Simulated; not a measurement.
## Decaying states in the gap of KHO

Aim: the decay constants that govern tunnelling through KHO.

Program: an electronic-structure code. Level of theory: PBE DFT, plane waves, PAW files, in the first sound run; inputs show where later runs differ. Results are calculated unless marked as measured.

### Step 1. The starting structure

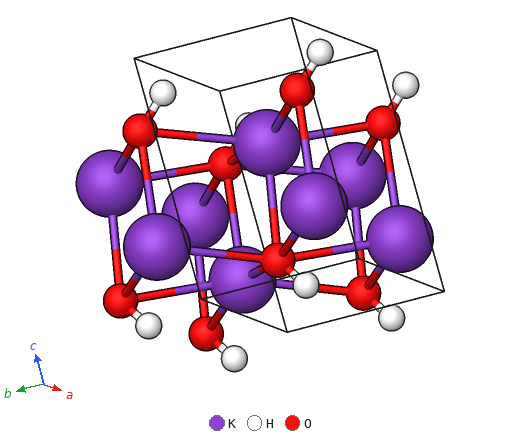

The cell as given, from a free direction (potassium purple, hydrogen white, oxygen red). 2×2×1 cells are drawn.

### Step 2. The bulk crystal and its band edges

The energy window and the wavevectors of the next steps follow from the band edges, so these are searched first, off the mesh as well.

Input file input.yaml:

```yaml
crystal:
  lattice:
    - [3.909196791, 0.0, 0.0]
    - [0.0, 3.9774636, 0.0]
    - [-1.8812912446, 0.0, 5.1759586486]
  atoms:
    - { symbol: K, position: [0.14280099, 0.24170448, 0.27803776] }
    - { symbol: K, position: [0.85719901, 0.74170448, 0.72196224] }
    - { symbol: H, position: [0.46660881, 0.09838527, 0.93624027] }
    - { symbol: H, position: [0.53339119, 0.59838527, 0.06375973] }
    - { symbol: O, position: [0.38612037, 0.26048825, 0.79434111] }
    - { symbol: O, position: [0.61387963, 0.76048825, 0.20565889] }
kpoints:
  mp_grid: { grid: [6, 6, 5] }
  band_path: { path: [VBM, CBM], npoints: 30 }
scf:
  occupations: { method: fixed }
hamiltonian:
  xc: pbe
output:
  eigenvalues: true
```

Launch:

```
> dft run input.yaml --threads 2 --pin off --max-ram 4096MiB --backend cpu --events-out ev --progress --plain --runs-dir out
```

Numbers of over 12 decimals in the logs are rounded to 6 here.

The log of the run:

```text
Engine: dft, x86_64-unknown-linux-gnu
Pseudopotentials: kind: paw
Pseudopotential: K, paw, valence charge 9, recommended cutoff 420 eV (normal), K.paw
Pseudopotential: H, paw, valence charge 1, recommended cutoff 420 eV (normal), H.paw
Pseudopotential: O, paw, valence charge 6, recommended cutoff 420 eV (normal), O.paw
Functional definition: PBE
  parameter kappa = 0.804
  parameter beta = 0.066725
  exchange = pbe_x(kappa = kappa, mu = beta*pi^2/3)
  correlation = pbe_c(beta = beta)
Crystal: 6 atoms, lattice volume = 80.479 Å³
Basis set: ecut = 420 eV, 1605 PW (Γ)
Bands: 22, of which v1, the nominal top of the filled ones, is band 16 counted from 1 (15 counted from 0)
Symmetry: 2 space group operations
Space group: P21 (ITA 4), of the structure as read, at distance tolerance 4.3e-5 Å
k-points: 64 of 180 (time reversal used)
Non-local potential: K, projectors of the file, l = 0: 3, l = 1: 2, l = 2: 2
Non-local potential: H, projectors of the file, l = 0: 2, l = 1: 1
Non-local potential: O, projectors of the file, l = 0: 2, l = 1: 2, l = 2: 1
PAW form: soft (Blöchl's): semilocal exchange-correlation on the pseudo side does not see the compensation charge
PAW one-centre angular grid: K, 110 points (default); XC on 64 Gauss nodes
PAW one-centre angular grid: H, 110 points (default); XC on 64 Gauss nodes
PAW one-centre angular grid: O, 110 points (default); XC on 64 Gauss nodes
Initial density: superposition of atomic densities (neutral atoms: chi_scale 0, normalization atom), corrected by the library's trained network
Initial wavefunctions: pseudopotential atomic-orbital guess
Functional: x = pbe(κ = 0.804, μ = 0.219515), c = pbe(β = 0.066725)
SCF iter   1: F=—  HF=-4245.153110 eV  |F-HF|=—  |Δ(HF+E_count)|=         —  Δρ=1.34e-3  dr2=8.68e-4  ethr=1.77e-3  ⟨swp⟩=4.5  Hψ=6291  notcnv=0  defer=236
preconditioner: auto → none  [insulator: Δε(μ)=4.010 eV  Ē_g=15.892 eV  n_scr=16 (ndim 8)  ℏωp=21.9 eV  f_vac=0.053  ε∞_Penn≈2.9]
SCF iter   2: F=—  HF=-4245.151614 eV  |F-HF|=—  |Δ(HF+E_count)|=   1.50e-3  Δρ=6.67e-4  dr2=1.37e-4  ethr=2.71e-6  ⟨swp⟩=3.4  Hψ=3461  notcnv=0  defer=256
SCF iter   3: F=—  HF=-4245.151401 eV  |F-HF|=—  |Δ(HF+E_count)|=   2.13e-4  Δρ=3.63e-4  dr2=5.11e-5  ethr=4.28e-7  ⟨swp⟩=2.0  Hψ=2325  notcnv=0  defer=256
SCF iter   4: F=—  HF=-4245.151419 eV  |F-HF|=—  |Δ(HF+E_count)|=   1.81e-5  Δρ=1.18e-4  dr2=6.90e-6  ethr=1.60e-7  ⟨swp⟩=2.0  Hψ=2322  notcnv=0  defer=200
SCF iter   5: F=—  HF=-4245.151422 eV  |F-HF|=—  |Δ(HF+E_count)|=   3.42e-6  Δρ=2.34e-5  dr2=1.83e-7  ethr=2.16e-8  ⟨swp⟩=3.0  Hψ=2526  notcnv=0  defer=252
SCF iter   6: F=-4245.151423 eV  HF=-4245.151423 eV  |F-HF|=2.87e-8  |Δ(HF+E_count)|=   4.51e-7  Δρ=6.86e-6  dr2=2.46e-8  ethr=3.13e-10  ⟨swp⟩=8.9  Hψ=6916  notcnv=0
SCF 1 converged in 6 iterations: F = -4245.151423 eV  dr2 = 2.46e-8
  greatest PAW one-centre occupation: 0.988 electrons in one spin orbital (limit 2), on the K atom at site 1 (counted from 0), in its partial waves of l = 0
NSCF: frozen V_eff on 80 k-points
NSCF: frozen V_eff on 80 k-points
[...]
SCF converged after 6 iterations
Free energy (F): -4245.151423 eV
Harris-Foulkes:  -4245.151423 eV  (|F-HF|=2.87e-8)
Internal energy: -4245.151423 eV  (E = F + TS)
E sigma→0 (E₀):  -4245.151423 eV
Fermi energy:    3.545666 eV
--- Per-component energies (eV) ---
  E_band       = -228.113983
  E_kinetic    = 890.519165
  E_local      = -1798.357870  (includes V_loc(G=0)·N_el)
  E_nonlocal   = 124.898158
  E_hartree    = 615.162576
  E_xc         = -438.555229
  E_vxc        = -544.757328  (∫ρ·V_xc dr)
  E_paw        = -1881.128849  (= ΣΔE_a)
  E_vpaw       = -130.745100  (= ΣTr[D̂ρ^β])
  E_aug_tail   = 0.002398  (compensation charges beyond the density's cutoff)
  E_ewald      = -1757.691772
  E_smearing   = -0.000000  (= −TS)
  E_closure    = 0.000000  (closes the sum)
  Σ components = -4245.151423   (vs F -4245.151423, Δ=0.00e0)
--- Band table (eV; the first three rows and the last of 64) ---
  k-point 0: bands = [... 12 lower, 3.0393, 3.0926, 3.2604, 3.5244, 7.5463, 9.6258, 11.0131, 11.1949, ... 2 higher]
  k-point 1: bands = [... 12 lower, 2.9841, 3.0671, 3.2425, 3.5328, 8.0008, 9.6470, 10.9541, 11.1249, ... 2 higher]
  k-point 2: bands = [... 12 lower, 2.8565, 3.1088, 3.2084, 3.5457, 9.0452, 9.5365, 10.1779, 11.2064, ... 2 higher]
  k-point 63: bands = [... 12 lower, 2.9532, 2.9532, 3.1362, 3.1362, 10.0958, 10.0958, 11.5521, 11.5521, ... 2 higher]
```

Wall time 20 s (2 threads of Intel Xeon 6975P-C (Granite Rapids), shared host); peak memory 0.45 GiB; 35 s of CPU time.

This step gave:

```
free energy         : -4245.1514 eV
Fermi energy        : 3.546 eV
gap on the k-mesh   : 4.001 eV
gap on path         : 3.999 eV, by band count; negative where bands overlap
direct gap on path  : 4.022 eV
edge places on path : 0, 0.6070 1/A along the path
```

The electronic bands at the labelled points (eV, zero at the Fermi level (highest filled level under fixed occupations); v1 is the highest filled band, c1 the lowest empty one):

| point | v4 | v3 | v2 | v1 | c1 | c2 | c3 | c4 |
| --- | --- | --- | --- | --- | --- | --- | --- | --- |
| VBM | -0.71 | -0.43 | -0.34 | 0.00 | 5.95 | 6.02 | 6.15 | 7.75 |
| CBM | -0.51 | -0.45 | -0.29 | -0.02 | 4.00 | 6.08 | 7.47 | 7.65 |

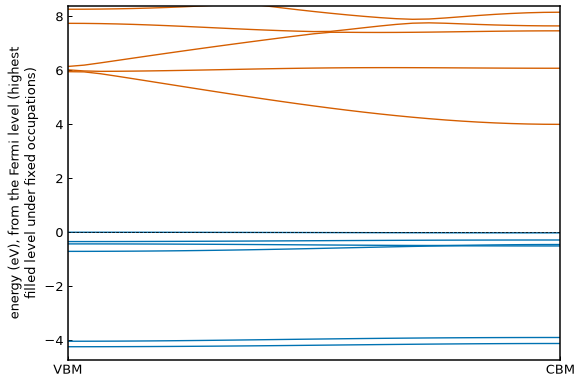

Electronic bands along the path; lines of filled and empty bands in two colours.

The searched edges give 4.00 eV, against 4.00 eV on the mesh.

### Step 3. Decaying states in the gap

This step: PBE DFT, plane waves, PAW files; complex bands by layer matching along the plane's normal.

The same crystal is laid in a cell whose first two vectors span the (100) plane (indices of the standard conventional cell, whose axes can be ordered otherwise than in the bulk input). At fixed energy and wavevector in the plane the solver finds all kz, real and complex. A few wavevectors are listed, (0, 0), (0, -0.5) and (0.5, 0) in units of the plane's reciprocal vectors; the slowest state needn't be among them.

Input file input.yaml:

```yaml
crystal:
  lattice:
    - [3.9774636, 0.0, 0.0]
    - [0.0, 5.5072501922, 0.0]
    - [0.0, 1.3353919723, 3.6740369937]
  atoms:
    - { symbol: K, position: [0.75829552, 0.72196224, 0.14280099] }
    - { symbol: K, position: [0.25829552, 0.27803776, 0.85719901] }
    - { symbol: H, position: [0.90161473, 0.06375973, 0.46660881] }
    - { symbol: H, position: [0.40161473, 0.93624027, 0.53339119] }
    - { symbol: O, position: [0.73951175, 0.20565889, 0.38612037] }
    - { symbol: O, position: [0.23951175, 0.79434111, 0.61387963] }
kpoints:
  mp_grid: { grid: [6, 5, 6] }
scf:
  occupations: { method: fixed }
hamiltonian:
  xc: pbe
output:
  eigenvalues: true
  transmission:
    leads: [[0, 0]]
    kpoints: [[0.0, 0.0], [0.0, -0.5], [0.5, 0.0]]
    e_range: [-1.0, 5.0]
    de: 0.1
```

The log of the run:

```text
[...]
Crystal: 6 atoms, lattice volume = 80.479 Å³
Basis set: ecut = 420 eV, 1605 PW (Γ)
Bands: 22, of which v1, the nominal top of the filled ones, is band 16 counted from 1 (15 counted from 0)
Symmetry: 2 space group operations
[...]
k-points: 64 of 180 (time reversal used)
[...]
SCF iter   1: F=—  HF=-4245.153057 eV  |F-HF|=—  |Δ(HF+E_count)|=         —  Δρ=1.34e-3  dr2=8.73e-4  ethr=1.77e-3  ⟨swp⟩=4.5  Hψ=6296  notcnv=0  defer=232
[...]
SCF iter   6: F=-4245.151423 eV  HF=-4245.151423 eV  |F-HF|=2.58e-8  |Δ(HF+E_count)|=   4.48e-7  Δρ=6.86e-6  dr2=2.54e-8  ethr=3.13e-10  ⟨swp⟩=9.0  Hψ=6949  notcnv=0
SCF 1 converged in 6 iterations: F = -4245.151423 eV  dr2 = 2.54e-8
[...]
transmission: 5 of 15 steps passed
transmission: 10 of 15 steps passed
transmission: 15 of 15 steps passed
SCF converged after 6 iterations
Free energy (F): -4245.151423 eV
[...]
Internal energy: -4245.151423 eV  (E = F + TS)
E sigma→0 (E₀):  -4245.151423 eV
Fermi energy:    3.545671 eV
[...]
--- Band table (eV; the first three rows and the last of 64) ---
  k-point 0: bands = [... 12 lower, 3.0393, 3.0926, 3.2604, 3.5244, 7.5463, 9.6258, 11.0131, 11.1949, ... 2 higher]
  k-point 1: bands = [... 12 lower, 2.7838, 3.0607, 3.2088, 3.3414, 8.1644, 10.0427, 11.2959, 11.3220, ... 2 higher]
  k-point 2: bands = [... 12 lower, 2.3905, 2.9413, 3.0606, 3.1008, 9.5067, 10.7175, 11.4687, 11.7344, ... 2 higher]
  k-point 63: bands = [... 12 lower, 2.9260, 2.9260, 3.0857, 3.0857, 10.3439, 10.3439, 11.4271, 11.4271, ... 2 higher]
--- Transmission ---
  basis      : 195 plane waves across, 5 finite elements along
  points     : 3, as listed
  energies   : 61 from -1.000000 to 5.000000 eV about the Fermi level, 0.100000 eV apart; the leads are filled to 2.000331 eV, and channels, transmission and decay are at 2.000000 eV
  crystal 0  : K2O2H2, at the sites [0, 0], period 3.6740 Å: whole cells are its period
    offset         : up to 0.0000 Å between an atom of the period and one for which it stands
    channels       : 0.000000e0 a spin
    conductance    : none, the energies end too early or step too widely for 300 K: set another output.transmission.e_range or a lower de, or, where they end at an eighth of basis.ecutwfc, a higher one
    slowest decay  : 0.3979 /Å at (0.0000, 0.0000)
```

Run time: 42 s. Hardware: 2 threads; peak memory 0.58 GiB.

This step gave:

* level to which the leads are filled: 2.000 eV from the Fermi level
* decay constant at the filling level, zone centre: 0.3979 Å⁻¹
* decay constant at the filling level, slowest listed point: 0.3979 Å⁻¹

K parallel (0, 0); values up to 1.5 1/Å, a degenerate pair printed once or twice; energies at which all values exceed this have no row. Table of Im kz of the slowest decaying states by energy, zero at the highest filled level on the SCF mesh:

| energy (eV) | decay 1 (Å⁻¹) | decay 2 (Å⁻¹) | decay 3 (Å⁻¹) | decay 4 (Å⁻¹) |
| --- | --- | --- | --- | --- |
| -1.000 | 0.323 | 0.645 | 0.880 | 0.964 |
| -0.500 | 0.0458 | 0.935 | 1.08 | 1.16 |
| 0.000 | 0.0922 | 0.318 | 0.495 | 0.864 |
| 0.500 | 0.384 | 0.391 | 0.703 | 0.942 |
| 1.000 | 0.410 | 0.492 | 0.790 | 0.932 |
| 1.500 | 0.413 | 0.545 | 0.823 | 0.918 |
| 2.000 | 0.398 | 0.571 | 0.823 | 0.908 |
| 2.500 | 0.366 | 0.580 | 0.810 | 0.897 |
| 3.000 | 0.315 | 0.574 | 0.791 | 0.844 |
| 3.500 | 0.234 | 0.553 | 0.779 | 0.860 |
| 4.000 | 0.00683 | 0.519 | 0.742 | 0.819 |
| 4.500 | 0.470 | 0.703 | 0.772 | 0.871 |
| 5.000 | 0.403 | 0.661 | 0.720 | 0.826 |

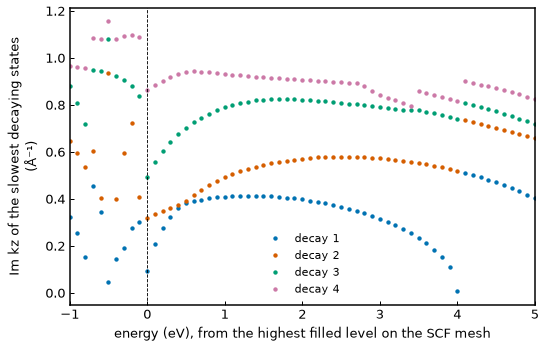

Im kz of the slowest decaying states against energy.

K parallel (0, -0.5); values up to 1.5 1/Å, a degenerate pair printed once or twice; energies at which all values exceed this have no row. Im kz of the slowest decaying states against energy, zero at the highest filled level on the SCF mesh:

| energy (eV) | decay 1 (Å⁻¹) | decay 2 (Å⁻¹) | decay 3 (Å⁻¹) | decay 4 (Å⁻¹) |
| --- | --- | --- | --- | --- |
| -1.000 | 0.362 | 0.679 | 0.736 | 0.983 |
| -0.500 | 0.407 | 0.808 | 0.951 | 1.06 |
| 0.000 | 0.338 | 0.627 | 0.841 | 0.894 |
| 0.500 | 0.377 | 0.451 | 0.839 | 0.923 |
| 1.000 | 0.477 | 0.519 | 0.887 | 0.919 |
| 1.500 | 0.531 | 0.561 | 0.889 | 0.923 |
| 2.000 | 0.575 | 0.832 | 0.954 | 0.960 |
| 2.500 | 0.590 | 0.774 | 0.940 | 0.971 |
| 3.000 | 0.595 | 0.712 | 0.919 | 0.938 |
| 3.500 | 0.587 | 0.645 | 0.880 | 0.897 |
| 4.000 | 0.557 | 0.590 | 0.822 | 0.874 |
| 4.500 | 0.504 | 0.529 | 0.764 | 0.849 |
| 5.000 | 0.426 | 0.446 | 0.709 | 0.823 |

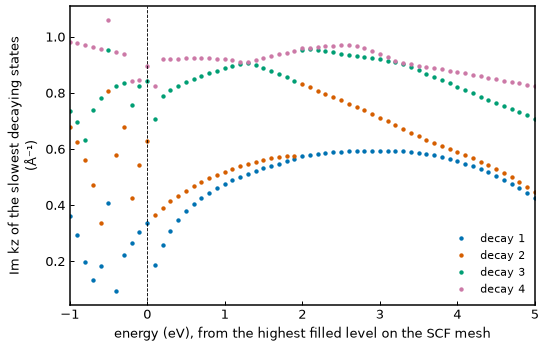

Im kz of the slowest decaying states, plotted against energy.

K parallel (0.5, 0); values up to 1.5 1/Å, a degenerate pair printed once or twice; energies at which all values exceed this have no row. Im kz of the slowest decaying states against energy, zero at the highest filled level on the SCF mesh:

| energy (eV) | decay 1 (Å⁻¹) | decay 2 (Å⁻¹) | decay 3 (Å⁻¹) | decay 4 (Å⁻¹) |
| --- | --- | --- | --- | --- |
| -1.000 | 0.570 | 1.01 | 1.01 | 1.02 |
| -0.500 | 0.473 | 0.473 | 0.958 | 0.958 |
| 0.000 | 0.587 | 0.850 | 0.850 | 1.06 |
| 0.500 | 0.768 | 0.896 | 1.09 | 1.29 |
| 1.000 | 0.858 | 0.904 | 1.11 | 1.31 |
| 1.500 | 0.896 | 0.897 | 0.897 | 1.14 |
| 2.000 | 0.879 | 0.900 | 1.17 | 1.35 |
| 2.500 | 0.854 | 0.884 | 1.20 | 1.27 |
| 3.000 | 0.821 | 0.855 | 1.21 | 1.21 |
| 3.500 | 0.782 | 0.817 | 1.17 | 1.21 |
| 4.000 | 0.736 | 0.770 | 1.12 | 1.20 |
| 4.500 | 0.681 | 0.715 | 1.08 | 1.18 |
| 5.000 | 0.617 | 0.647 | 1.04 | 1.13 |

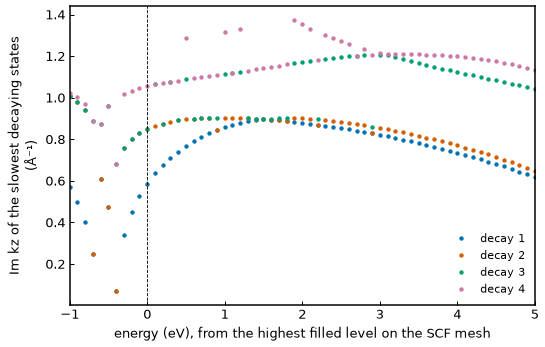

Im kz of the slowest decaying states against energy.

At the listed wavevectors the last open channel is at +0.00 eV and the next at +4.10 eV on the grid. At +2.00 eV, the grid energy nearest the filling level (the middle of the gap on the SCF mesh), the slowest state at the listed wavevectors decays with κ = 0.398 Å⁻¹, its amplitude falling by e over 2.5 Å. Through 1 nm of this crystal that state's transmission falls by exp(−2 × 0.398 Å⁻¹ × 10 Å) = 3.5e-4.

### Step 4. Decay over the two-dimensional zone

The listed points could miss the slowest state, so one energy near mid-gap is solved on a mesh of 12×10.

Changes to input.yaml since step 3:

```diff
@@ -20,6 +20,2 @@
   eigenvalues: true
-  transmission:
-    leads: [[0, 0]]
-    kpoints: [[0.0, 0.0], [0.0, -0.5], [0.5, 0.0]]
-    e_range: [-1.0, 5.0]
-    de: 0.1
+  transmission: { leads: [[0, 0]], kmesh: [12, 10], e_range: [2.0, 2.01], de: 0.05 }
```

The log of the run:

```text
[...]
Crystal: 6 atoms, lattice volume = 80.479 Å³
Basis set: ecut = 420 eV, 1605 PW (Γ)
Bands: 22, of which v1, the nominal top of the filled ones, is band 16 counted from 1 (15 counted from 0)
Symmetry: 2 space group operations
[...]
k-points: 64 of 180 (time reversal used)
[...]
SCF iter   1: F=—  HF=-4245.153057 eV  |F-HF|=—  |Δ(HF+E_count)|=         —  Δρ=1.34e-3  dr2=8.73e-4  ethr=1.77e-3  ⟨swp⟩=4.5  Hψ=6296  notcnv=0  defer=232
[...]
SCF iter   6: F=-4245.151423 eV  HF=-4245.151423 eV  |F-HF|=2.58e-8  |Δ(HF+E_count)|=   4.48e-7  Δρ=6.86e-6  dr2=2.54e-8  ethr=3.13e-10  ⟨swp⟩=9.0  Hψ=6949  notcnv=0
SCF 1 converged in 6 iterations: F = -4245.151423 eV  dr2 = 2.54e-8
[...]
transmission: 40 of 310 steps passed
transmission: 80 of 310 steps passed
[...]
transmission: 310 of 310 steps passed
SCF converged after 6 iterations
Free energy (F): -4245.151423 eV
[...]
Internal energy: -4245.151423 eV  (E = F + TS)
E sigma→0 (E₀):  -4245.151423 eV
Fermi energy:    3.545671 eV
[...]
--- Band table (eV; the first three rows and the last of 64) ---
  k-point 0: bands = [... 12 lower, 3.0393, 3.0926, 3.2604, 3.5244, 7.5463, 9.6258, 11.0131, 11.1949, ... 2 higher]
  k-point 1: bands = [... 12 lower, 2.7838, 3.0607, 3.2088, 3.3414, 8.1644, 10.0427, 11.2959, 11.3220, ... 2 higher]
  k-point 2: bands = [... 12 lower, 2.3905, 2.9413, 3.0606, 3.1008, 9.5067, 10.7175, 11.4687, 11.7344, ... 2 higher]
  k-point 63: bands = [... 12 lower, 2.9260, 2.9260, 3.0857, 3.0857, 10.3439, 10.3439, 11.4271, 11.4271, ... 2 higher]
--- Transmission ---
  basis      : 195 plane waves across, 5 finite elements along
  points     : 62, standing for a mesh of 12 x 10
  energies   : 1 from 2.000000 to 2.000000 eV about the Fermi level; the leads are filled to 2.000331 eV, and channels, transmission and decay are at 2.000000 eV
  crystal 0  : K2O2H2, at the sites [0, 0], period 3.6740 Å: whole cells are its period
[...]
channels       : 0.000000e0 a spin
    conductance    : none, crystal 0 has no channel at the energies, or these end too early or step too widely for 300 K: set another output.transmission.e_range or a lower de, or, where they end at an eighth of basis.ecutwfc, a higher one
    slowest decay  : 0.3979 /Å at (0.0000, 0.0000)
```

Run time: 52 s. Hardware: 2 threads; peak memory 0.56 GiB.

Numbers from this step:

```
least decay constant on the mesh : 0.3979 Å⁻¹
```

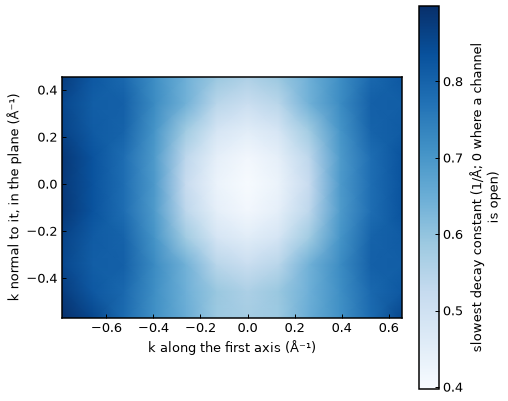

Slowest decay constant (1/Å; 0 where a channel is open) over k1 and k2. At 2.0000 eV from the Fermi level.

The least value on the mesh is 0.398 Å⁻¹ at +2.00 eV. At that energy the listed points give about 0.398 Å⁻¹ by interpolation, so the mesh holds no clearly slower state.

(Part 1 of 2 ends here.)

[Logs are printed without paths, hosts, clocks, repeated set-up lines and the standing remarks that a program may print on its own settings, such as how far it seeks lower states.]

[Hosts, paths, dates, database ids (printed as entryN), source tags and the programs' standing remarks are cut or masked in the printed files.]
